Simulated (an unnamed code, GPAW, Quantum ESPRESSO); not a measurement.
# Simulated XPS, UPS and emission spectra of NaScSe2, part 5 of 9

Wanted: projected DOS of NaScSe2, weighted into photoemission and X-ray emission spectra, at several levels of theory.

unnamed code, Quantum ESPRESSO 7.5 and GPAW 26.7.0; DFT, PBE, plane-wave PAW, default files, scalar-relativistic (the session's first sound run).

So far. Step 4 (With LDA): At this level the gap is 1.15 eV on the path. Step 6 (Quantum ESPRESSO: self-consistent run): At this level the gap is 1.26 eV on the k-mesh of the self-consistent run, which can miss the band edges.

## 8. Projected DOS and spectra

Level of this step: DFT, PBE, plane waves, ultrasoft GBRV pseudopotentials, scalar-relativistic (Quantum ESPRESSO).

projwfc.x splits the states by atom and shell, which the spectra need, since each shell has its own cross section.

Input file projwfc.in:

```
&projwfc
  prefix = 'pes'
  outdir = './tmp'
  filpdos = 'pes'
  ngauss = 0
  degauss = 0.00735
  DeltaE = 0.05
  Emin = -21.47
  Emax = 18.53
/
```

Run with:

```sh
> OMP_NUM_THREADS=1 mpirun -n 2 projwfc.x -nk 2 -in projwfc.in > projwfc.out
```

What it wrote:

```text
[banner, memory and clock lines left out]
Program PROJWFC v.7.5 starts

          URL

     ./tmp/pes.save/

     IMPORTANT: XC functional enforced from input :
     Exchange-correlation= PBE
                           (   1   4   3   4   0   0   0)
     Any further DFT definition will be discarded
     Please, verify this is what you really want

     G-vector sticks info

     Check: negative core charge=   -0.000001

     Gaussian broadening (read from input): ngauss,degauss=   0    0.007350

     Calling projwave ....

  Problem Sizes
  natomwfc =           26
  nbnd     =           28
  nkstot   =          189
  npwx     =         2669
  nkb      =           67

     Atomic states used for projection
     (read from pseudopotential files):

     state #   1: atom   1 (Se ), wfc  1 (l=0 m= 1)
     state #   2: atom   1 (Se ), wfc  2 (l=1 m= 1)
     state #   3: atom   1 (Se ), wfc  2 (l=1 m= 2)
     state #   4: atom   1 (Se ), wfc  2 (l=1 m= 3)
     state #   5: atom   2 (Se ), wfc  1 (l=0 m= 1)
     state #   6: atom   2 (Se ), wfc  2 (l=1 m= 1)
     state #   7: atom   2 (Se ), wfc  2 (l=1 m= 2)
     state #   8: atom   2 (Se ), wfc  2 (l=1 m= 3)
     state #   9: atom   3 (Sc ), wfc  1 (l=0 m= 1)
     state #  10: atom   3 (Sc ), wfc  2 (l=1 m= 1)
     state #  11: atom   3 (Sc ), wfc  2 (l=1 m= 2)
     state #  12: atom   3 (Sc ), wfc  2 (l=1 m= 3)
     state #  13: atom   3 (Sc ), wfc  3 (l=0 m= 1)
     state #  14: atom   3 (Sc ), wfc  4 (l=2 m= 1)
     state #  15: atom   3 (Sc ), wfc  4 (l=2 m= 2)
     state #  16: atom   3 (Sc ), wfc  4 (l=2 m= 3)
     state #  17: atom   3 (Sc ), wfc  4 (l=2 m= 4)
     state #  18: atom   3 (Sc ), wfc  4 (l=2 m= 5)
     state #  19: atom   3 (Sc ), wfc  5 (l=1 m= 1)
     state #  20: atom   3 (Sc ), wfc  5 (l=1 m= 2)
     state #  21: atom   3 (Sc ), wfc  5 (l=1 m= 3)
     state #  22: atom   4 (Na ), wfc  1 (l=0 m= 1)
     state #  23: atom   4 (Na ), wfc  2 (l=1 m= 1)
     state #  24: atom   4 (Na ), wfc  2 (l=1 m= 2)
     state #  25: atom   4 (Na ), wfc  2 (l=1 m= 3)
     state #  26: atom   4 (Na ), wfc  3 (l=0 m= 1)

 k =   0.0000000000  0.0000000000  0.0000000000
==== e(   1) =   -45.37617 eV ====
     psi = 0.991*[#  22]+0.004*[#  26]+0.002*[#  13]+0.002*[#   2]+0.002*[#   6]

    |psi|^2 = 1.000
==== e(   2) =   -43.62259 eV ====
     psi = 0.975*[#   9]+0.010*[#  26]+0.006*[#   2]+0.006*[#   6]+0.001*[#  13]

    |psi|^2 = 1.000
==== e(   3) =   -22.23889 eV ====
     psi = 0.993*[#  10]+0.003*[#  19]+0.001*[#   1]+0.001*[#   5]
    |psi|^2 = 1.000
==== e(   4) =   -22.19731 eV ====
     psi = 0.496*[#  11]+0.496*[#  12]+0.003*[#  20]+0.003*[#  21]
    |psi|^2 = 1.000
==== e(   5) =   -22.19731 eV ====
     psi = 0.496*[#  11]+0.496*[#  12]+0.003*[#  20]+0.003*[#  21]
    |psi|^2 = 1.000
==== e(   6) =   -17.29734 eV ====
     psi = 0.995*[#  23]+0.004*[#  19]
    |psi|^2 = 1.000
==== e(   7) =   -17.29713 eV ====
     psi = 0.500*[#  24]+0.500*[#  25]
    |psi|^2 = 1.000
==== e(   8) =   -17.29713 eV ====
     psi = 0.500*[#  24]+0.500*[#  25]
    |psi|^2 = 1.000
==== e(   9) =    -6.67968 eV ====
     psi = 0.302*[#   1]+0.302*[#   5]+0.242*[#  13]+0.140*[#  26]+0.007*[#   9]
          +0.002*[#   2]+0.002*[#   6]+0.002*[#  22]+0.001*[#  14]
    |psi|^2 = 1.000
==== e(  10) =    -5.81382 eV ====
     psi = 0.357*[#   1]+0.357*[#   5]+0.277*[#  19]+0.005*[#  10]+0.002*[#  23]

    |psi|^2 = 1.000
==== e(  11) =     1.87837 eV ====
     psi = 0.331*[#   2]+0.331*[#   6]+0.125*[#  26]+0.120*[#  14]+0.075*[#  13]
          +0.005*[#   9]+0.004*[#   1]+0.004*[#   5]+0.004*[#  22]
    |psi|^2 = 0.999
==== e(  12) =     4.19198 eV ====
     psi = 0.158*[#   3]+0.158*[#   4]+0.158*[#   7]+0.158*[#   8]+0.132*[#  17]
          +0.132*[#  18]+0.051*[#  15]+0.051*[#  16]
    |psi|^2 = 0.998
==== e(  13) =     4.19198 eV ====
     psi = 0.158*[#   3]+0.158*[#   4]+0.158*[#   7]+0.158*[#   8]+0.132*[#  17]
          +0.132*[#  18]+0.051*[#  15]+0.051*[#  16]
    |psi|^2 = 0.998
==== e(  14) =     5.49222 eV ====
     psi = 0.487*[#   2]+0.487*[#   6]+0.011*[#  19]+0.003*[#   1]+0.003*[#   5]
          +0.001*[#  23]+0.001*[#  10]
    |psi|^2 = 0.994
==== e(  15) =     5.93315 eV ====
     psi = 0.245*[#   3]+0.245*[#   4]+0.245*[#   7]+0.245*[#   8]+0.009*[#  20]
          +0.009*[#  21]
    |psi|^2 = 0.997
==== e(  16) =     5.93315 eV ====
     psi = 0.245*[#   3]+0.245*[#   4]+0.245*[#   7]+0.245*[#   8]+0.009*[#  20]
          +0.009*[#  21]
    |psi|^2 = 0.997
[...]
psi = 0.321*[#  15]+0.321*[#  16]+0.168*[#  17]+0.168*[#  18]
[...]
psi = 0.321*[#  15]+0.321*[#  16]+0.168*[#  17]+0.168*[#  18]
[...]
psi = 0.814*[#  14]+0.081*[#  26]+0.029*[#  13]+0.023*[#   2]+0.023*[#   6]
          +0.001*[#   1]+0.001*[#   5]
[...]
psi = 0.401*[#  26]+0.197*[#  13]+0.180*[#   1]+0.180*[#   5]+0.017*[#  14]
          +0.006*[#   2]+0.006*[#   6]+0.006*[#   9]+0.003*[#  22]
[...]
psi = 0.188*[#  17]+0.188*[#  18]+0.118*[#  15]+0.118*[#  16]+0.089*[#   3]
          +0.089*[#   4]+0.089*[#   7]+0.089*[#   8]
[...]
psi = 0.188*[#  17]+0.188*[#  18]+0.118*[#  15]+0.118*[#  16]+0.089*[#   3]
          +0.089*[#   4]+0.089*[#   7]+0.089*[#   8]
[...]
psi = 0.621*[#  19]+0.119*[#   1]+0.119*[#   5]+0.009*[#   2]+0.009*[#   6]
          +0.001*[#  23]
[...]
psi = 0.293*[#  20]+0.293*[#  21]+0.002*[#   3]+0.002*[#   4]+0.002*[#   7]
          +0.002*[#   8]+0.002*[#  11]+0.002*[#  12]
[...]
+0.002*[#   8]+0.002*[#  11]+0.002*[#  12]
[...]
+0.006*[#   1]+0.006*[#   5]+0.002*[#   9]
[...]
psi = 0.006*[#  17]+0.006*[#  18]+0.003*[#  15]+0.003*[#  16]
[...]
psi = 0.006*[#  17]+0.006*[#  18]+0.003*[#  15]+0.003*[#  16]
[...]
k =   0.0000000000 -0.1783534369  0.0292321047
[...]
+0.005*[#  21]
[...]
psi = 0.993*[#  10]+0.003*[#  19]+0.001*[#   1]+0.001*[#   5]
[...]
psi = 0.496*[#  11]+0.496*[#  12]+0.002*[#  20]+0.002*[#  21]
[...]
psi = 0.496*[#  11]+0.496*[#  12]+0.003*[#  20]+0.003*[#  21]
[...]
psi = 0.499*[#  24]+0.499*[#  25]+0.001*[#  23]
[...]
psi = 0.500*[#  24]+0.500*[#  25]
[...]
psi = 0.994*[#  23]+0.004*[#  19]
[...]
+0.015*[#  21]+0.007*[#   9]+0.002*[#   2]+0.002*[#   6]+0.001*[#  22]

[...]
psi = 0.498*[#  24]+0.498*[#  25]
[...]
psi = 0.500*[#  24]+0.500*[#  25]
[...]
psi = 0.996*[#  23]
[...]
+0.002*[#  10]+0.001*[#  22]
[...]
+0.002*[#  10]+0.001*[#  14]
[...]
+0.001*[#  11]+0.001*[#  12]
[...]
+0.001*[#  20]+0.001*[#  21]
[...]
k =   0.0000000000 -0.8917671846  0.1461605236
[...]
+0.002*[#   7]+0.002*[#   8]
[...]
psi = 0.498*[#  24]+0.498*[#  25]
[...]
psi = 0.500*[#  24]+0.500*[#  25]
[...]
psi = 0.997*[#  23]
[...]
+0.001*[#  11]+0.001*[#  12]
[...]
k =   0.0000000000  1.0701206215 -0.1753926283
[...]
psi = 0.498*[#  24]+0.498*[#  25]
[...]
psi = 0.997*[#  23]
[...]
psi = 0.465*[#  17]+0.465*[#  18]+0.033*[#  15]+0.033*[#  16]
[...]
k =  -0.1544586073 -0.0891767185  0.0584642094
[...]
psi = 0.993*[#  10]+0.003*[#  19]+0.001*[#   1]+0.001*[#   5]
[...]
psi = 0.499*[#  24]+0.499*[#  25]+0.001*[#  23]
[...]
k =  -0.1544586073 -0.2675301554  0.0876963142
[...]
psi = 0.497*[#  24]+0.497*[#  25]+0.006*[#  23]
[...]
k =  -0.1544586073 -0.4458835923  0.1169284189
[...]
psi = 0.495*[#  11]+0.495*[#  12]+0.003*[#  20]+0.003*[#  21]
[...]
psi = 0.498*[#  24]+0.498*[#  25]+0.003*[#  23]
[...]
psi = 0.993*[#  23]+0.002*[#  19]+0.002*[#  24]+0.002*[#  25]
[...]
k =  -0.1544586073 -0.6242370292  0.1461605236
[...]
psi = 0.499*[#  24]+0.499*[#  25]+0.001*[#  23]
[...]
k =  -0.1544586073 -0.8025904661  0.1753926283
[...]
psi = 0.997*[#  23]
[...]
k =  -0.1544586073  1.1592973400 -0.1461605236
[...]
psi = 0.498*[#  24]+0.498*[#  25]
[...]
psi = 0.500*[#  24]+0.500*[#  25]
[...]
psi = 0.997*[#  23]
[...]
k =  -0.1544586073  0.9809439031 -0.1169284189
[...]
psi = 0.498*[#  24]+0.498*[#  25]
[...]
psi = 0.500*[#  24]+0.500*[#  25]
[...]
psi = 0.997*[#  23]
[...]
+0.001*[#   5]
[...]
k =  -0.1544586073  0.8025904661 -0.0876963142
[...]
p
[... cut ...]
#  13]+0.002*[#   3]
[...]
psi = 0.498*[#  24]+0.498*[#  25]+0.001*[#  19]
[...]
psi = 0.500*[#  24]+0.500*[#  25]
[...]
psi = 0.996*[#  23]
[...]
+0.001*[#  10]
[...]
+0.001*[#  22]
[...]
+0.012*[#   4]+0.012*[#   7]+0.012*[#   8]
[...]
+0.005*[#  19]
[...]
+0.011*[#   7]+0.011*[#   8]+0.009*[#   9]
[...]
+0.003*[#   5]+0.002*[#   9]+0.002*[#  22]
[...]
+0.005*[#  16]+0.004*[#  17]+0.004*[#  18]+0.001*[#  22]
[...]
k =  -0.1544586073 -0.0891767185  0.4092494661
[...]
psi = 0.978*[#  22]+0.018*[#  19]+0.001*[#   2]+0.001*[#   6]
[...]
psi = 0.496*[#  11]+0.496*[#  12]+0.002*[#  20]+0.002*[#  21]
[...]
psi = 0.496*[#  11]+0.496*[#  12]+0.003*[#  20]+0.003*[#  21]
[...]
psi = 0.499*[#  24]+0.499*[#  25]+0.002*[#  23]
[...]
psi = 0.500*[#  24]+0.500*[#  25]
[...]
psi = 0.995*[#  23]+0.001*[#  13]
[...]
+0.003*[#  22]+0.003*[#  13]+0.002*[#  15]+0.002*[#  16]
[...]
+0.001*[#   3]+0.001*[#   4]+0.001*[#   7]+0.001*[#   8]
[...]
+0.019*[#  16]+0.011*[#   1]+0.011*[#   5]+0.004*[#  14]
[...]
+0.003*[#  18]
[...]
+0.010*[#   4]+0.010*[#   7]+0.010*[#   8]
[...]
+0.002*[#  13]+0.002*[#  22]
[...]
+0.001*[#  15]+0.001*[#  16]+0.001*[#   9]
[...]
+0.004*[#  13]+0.001*[#  20]+0.001*[#  21]
[...]
+0.001*[#  19]
[...]
+0.002*[#  11]+0.002*[#  12]+0.001*[#   2]+0.001*[#   6]
[...]
+0.002*[#   1]+0.002*[#   5]+0.002*[#  15]+0.002*[#  16]
[...]
+0.004*[#   6]
[...]
k =  -0.1544586073  1.8727110877  0.0876963142
[...]
psi = 0.978*[#  22]+0.019*[#  19]+0.001*[#   2]+0.001*[#   6]
[...]
psi = 0.991*[#  10]+0.003*[#  26]+0.001*[#   1]+0.001*[#   5]
[...]
psi = 0.496*[#  11]+0.496*[#  12]+0.002*[#  13]
[...]
psi = 0.495*[#  11]+0.495*[#  12]+0.003*[#  20]+0.003*[#  21]
[...]
psi = 0.499*[#  24]+0.499*[#  25]
[...]
psi = 0.496*[#  24]+0.496*[#  25]+0.007*[#  23]
[...]
psi = 0.989*[#  23]+0.003*[#  24]+0.003*[#  25]
[...]
+0.001*[#  13]
[...]
+0.004*[#  21]+0.003*[#  19]+0.002*[#  15]+0.002*[#  16]
[...]
+0.003*[#  19]+0.001*[#  20]+0.001*[#  21]
[...]
+0.001*[#  20]+0.001*[#  21]
[...]
+0.001*[#  20]+0.001*[#  21]
    |psi|^2 = 0.989
==== e(  20) =     9.22314 eV ====
     psi = 0.148*[#  17]+0.148*[#  18]+0.136*[#  15]+0.136*[#  16]+0.065*[#  26]
[...]
+0.002*[#  22]+0.001*[#  13]
    |psi|^2 = 0.975
==== e(  21) =     9.80028 eV ====
     psi = 0.170*[#  17]+0.170*[#  18]+0.140*[#  15]+0.140*[#  16]+0.078*[#   3]
[...]
+0.003*[#   1]+0.003*[#   5]+0.002*[#   2]+0.002*[#   6]
    |psi|^2 = 0.963
==== e(  22) =    11.80700 eV ====
     psi = 0.272*[#  26]+0.140*[#  13]+0.069*[#   1]+0.069*[#   5]+0.065*[#   2]
[...]
+0.015*[#   3]+0.015*[#   4]+0.015*[#   7]+0.015*[#   8]+0.006*[#  19]
          +0.006*[#  15]+0.006*[#  16]+0.003*[#  14]
    |psi|^2 = 0.876
==== e(  23) =    12.09354 eV ====
     psi = 0.500*[#  19]+0.057*[#   1]+0.057*[#   5]+0.028*[#   3]+0.028*[#   4]
          +0.028*[#   7]+0.028*[#   8]+0.017*[#  15]+0.017*[#  16]+0.017*[#   2]
          +0.017*[#   6]+0.013*[#  20]+0.013*[#  21]+0.009*[#  17]+0.009*[#  18]
          +0.008*[#  22]+0.001*[#  26]
    |psi|^2 = 0.846
==== e(  24) =    12.68343 eV ====
     psi = 0.170*[#  13]+0.157*[#  26]+0.070*[#   2]+0.070*[#   6]+0.048*[#  20]
          +0.048*[#  21]+0.047*[#   1]+0.047*[#   5]+0.011*[#  14]+0.010*[#  17]
          +0.010*[#  18]+0.008*[#   3]+0.008*[#   4]+0.008*[#   7]+0.008*[#   8]
          +0.002*[#  15]+0.002*[#  16]
    |psi|^2 = 0.724
==== e(  25) =    13.89812 eV ====
     psi = 0.218*[#  13]+0.204*[#  20]+0.204*[#  21]+0.014*[#   9]+0.008*[#   3]
          +0.008*[#   4]+0.008*[#   7]+0.008*[#   8]+0.005*[#  14]+0.005*[#  26]
          +0.003*[#  19]+0.003*[#  17]+0.003*[#  18]+0.003*[#   2]+0.003*[#   6]
          +0.001*[#  11]+0.001*[#  12]
    |psi|^2 = 0.700
==== e(  26) =    14.48131 eV ====
     psi = 0.043*[#  26]+0.029*[#  13]+0.014*[#  19]+0.007*[#  20]+0.007*[#  21]
          +0.006*[#   2]+0.006*[#   6]+0.002*[#   1]+0.002*[#   5]+0.002*[#  14]
          +0.001*[#  15]+0.001*[#  16]
    |psi|^2 = 0.123
==== e(  27) =    14.89231 eV ====
     psi = 0.142*[#  20]+0.142*[#  21]+0.048*[#  19]+0.026*[#  26]+0.017*[#  13]
          +0.003*[#   1]+0.
```

Numbers from this step:

```yaml
gap_from_the_dos_mesh: 1.263 eV
share_of_occupied_states_in_no_projected_shell: 0.0022 of the occupied states in the window
```

The DOS has structure finer than the step of the table below, so its rows give means over 2 eV, whole bins alone (the curve runs from -25.0 to 8.47 eV). Peaks (eV: height): total -23.2: 31.5, -11.7: 10.5, -1.7: 9.56, 2.8: 8.61; Se 4p -3.2: 4.67, -1.7: 7.06, 3.9: 1.21; Se 4s -11.7: 8.25; Sc 3d -1.7: 2.15, 2.8: 7.83, 3.9: 3.42; Sc 4p -11.7: 1.51, -3.2: 0.863, 6.0: 0.719, 8.2: 0.799.

* holds the states left over by the projection beside any projected weight of its own. The DOS by E, zero at the valence-band maximum; means over each step; 7 of 9 lines; values in states/eV/cell:

| E (eV) | total | Se 4p | Se 4s | Sc 3d | Sc 4p | Sc 4s | Na 3s |
| --- | --- | --- | --- | --- | --- | --- | --- |
| -24 | 2.99 | 0.00341 | 4.0e-4 | 1.7e-4 | 0.00199 | 2.3e-4 | 4.3e-4 |
| -22 | 0.0132 | 1.5e-5 | 0 | 0 | 8.7e-6 | 1.0e-6 | 1.4e-6 |
| -20 | 0 | 0 | 0 | 0 | 0 | 0 | 0 |
| -18 | 0 | 0 | 0 | 0 | 0 | 0 | 0 |
| -16 | 0 | 0 | 0 | 0 | 0 | 0 | 0 |
| -14 | 0 | 0 | 0 | 0 | 0 | 0 | 0 |
| -12 | 2.00 | 0.00226 | 1.51 | 0.0780 | 0.287 | 0.0790 | 0.0392 |
| -10 | 0 | 0 | 0 | 0 | 0 | 0 | 0 |
| -8 | 0 | 0 | 0 | 0 | 0 | 0 | 0 |
| -6 | 0 | 0 | 0 | 0 | 0 | 0 | 0 |
| -4 | 1.62 | 1.14 | 0.0343 | 0.149 | 0.138 | 0.101 | 0.0532 |
| -2 | 3.72 | 2.88 | 0.0317 | 0.570 | 0.135 | 0.0432 | 0.0435 |
| 0 | 0.657 | 0.588 | 0.00251 | 0.0428 | 0.0113 | 0.00200 | 0.00630 |
| 2 | 2.97 | 0.210 | 0.0194 | 2.60 | 0.0102 | 0.0295 | 0.0487 |
| 4 | 2.24 | 0.404 | 0.135 | 1.33 | 0.0824 | 0.0383 | 0.145 |
| 6 | 2.13 | 0.218 | 0.136 | 0.105 | 0.457 | 0.205 | 0.343 |

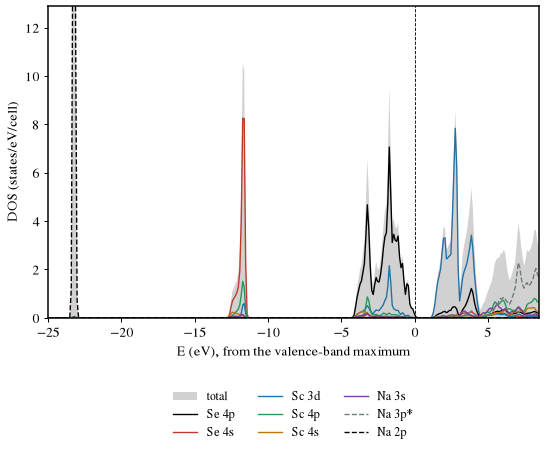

DOS against E. The peaks of deep states run off the scale.

Simulated valence spectra by photon energy, shown to 13 eV, since a deeper line would dwarf them at some energies; the 100 % can be that line's tail at the edge; this run's widths, added to any smearing of the DOS itself: Gaussian 0.45 eV, Lorentzian 0.1 eV plus 0.08 an eV of depth. Table of intensity by binding energy, zero at the valence-band maximum; values in % of the maximum within 13 eV:

| binding energy (eV) | 21.2 eV | 100 eV | 1486.7 eV | 5414.7 eV | 8047.8 eV |
| --- | --- | --- | --- | --- | --- |
| -1 | 1.12 | 1.57 | 1.40 | 1.22 | 0.965 |
| 0 | 7.68 | 5.45 | 9.22 | 7.54 | 5.70 |
| 1 | 54.4 | 38.1 | 62.8 | 51.0 | 38.3 |
| 2 | 82.7 | 82.3 | 83.2 | 67.1 | 50.6 |
| 3 | 47.0 | 39.3 | 54.8 | 46.2 | 35.7 |
| 4 | 17.4 | 15.8 | 20.4 | 17.3 | 13.4 |
| 5 | 2.10 | 3.04 | 2.89 | 2.71 | 2.24 |
| 6 | 0.856 | 2.20 | 1.64 | 1.80 | 1.60 |
| 7 | 0.482 | 2.17 | 1.50 | 1.90 | 1.79 |
| 8 | 0.313 | 2.47 | 1.84 | 2.60 | 2.52 |
| 9 | 0.221 | 3.20 | 2.89 | 4.43 | 4.37 |
| 10 | 0.164 | 5.24 | 6.34 | 10.2 | 10.2 |
| 11 | - | 15.7 | 25.5 | 42.4 | 42.4 |
| 12 | - | 30.2 | 53.9 | 89.8 | 89.8 |

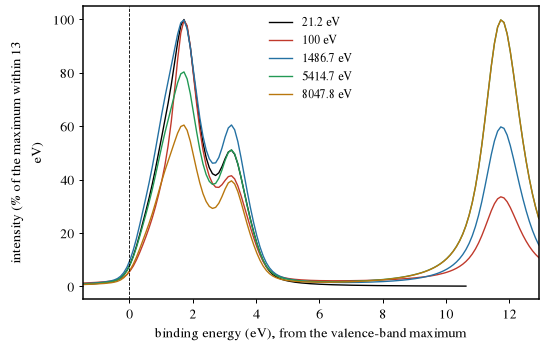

Intensity, plotted against binding energy.

Spectra as before, but with a recipe of its own (widths, and in some runs the light), which changes peak heights and what is resolved: Gaussian 0.45 eV, Lorentzian 0.1 eV plus 0.08 times the binding energy, unpolarised light, analyser at 54.7°, Fermi edge at 77 K; some photon energies differ too.

(Continued in part 6 of 9.)

[Logs are printed without paths, hosts, clocks, repeated set-up lines and the standing remarks that a program may print on its own settings, such as how far it seeks lower states.]

[Hosts, paths, dates, database ids (printed as entryN), source tags and the programs' standing remarks are cut or masked in the printed files.]

[Maps of the electrostatic potential energy from the unnamed code leave out the sawtooth potential of an applied field or a dipole correction, so their vacuum need not be flat; work functions include it.]

[Peak lists hold at most the 14 tallest peaks of each spectrum; further lines can be left out.]
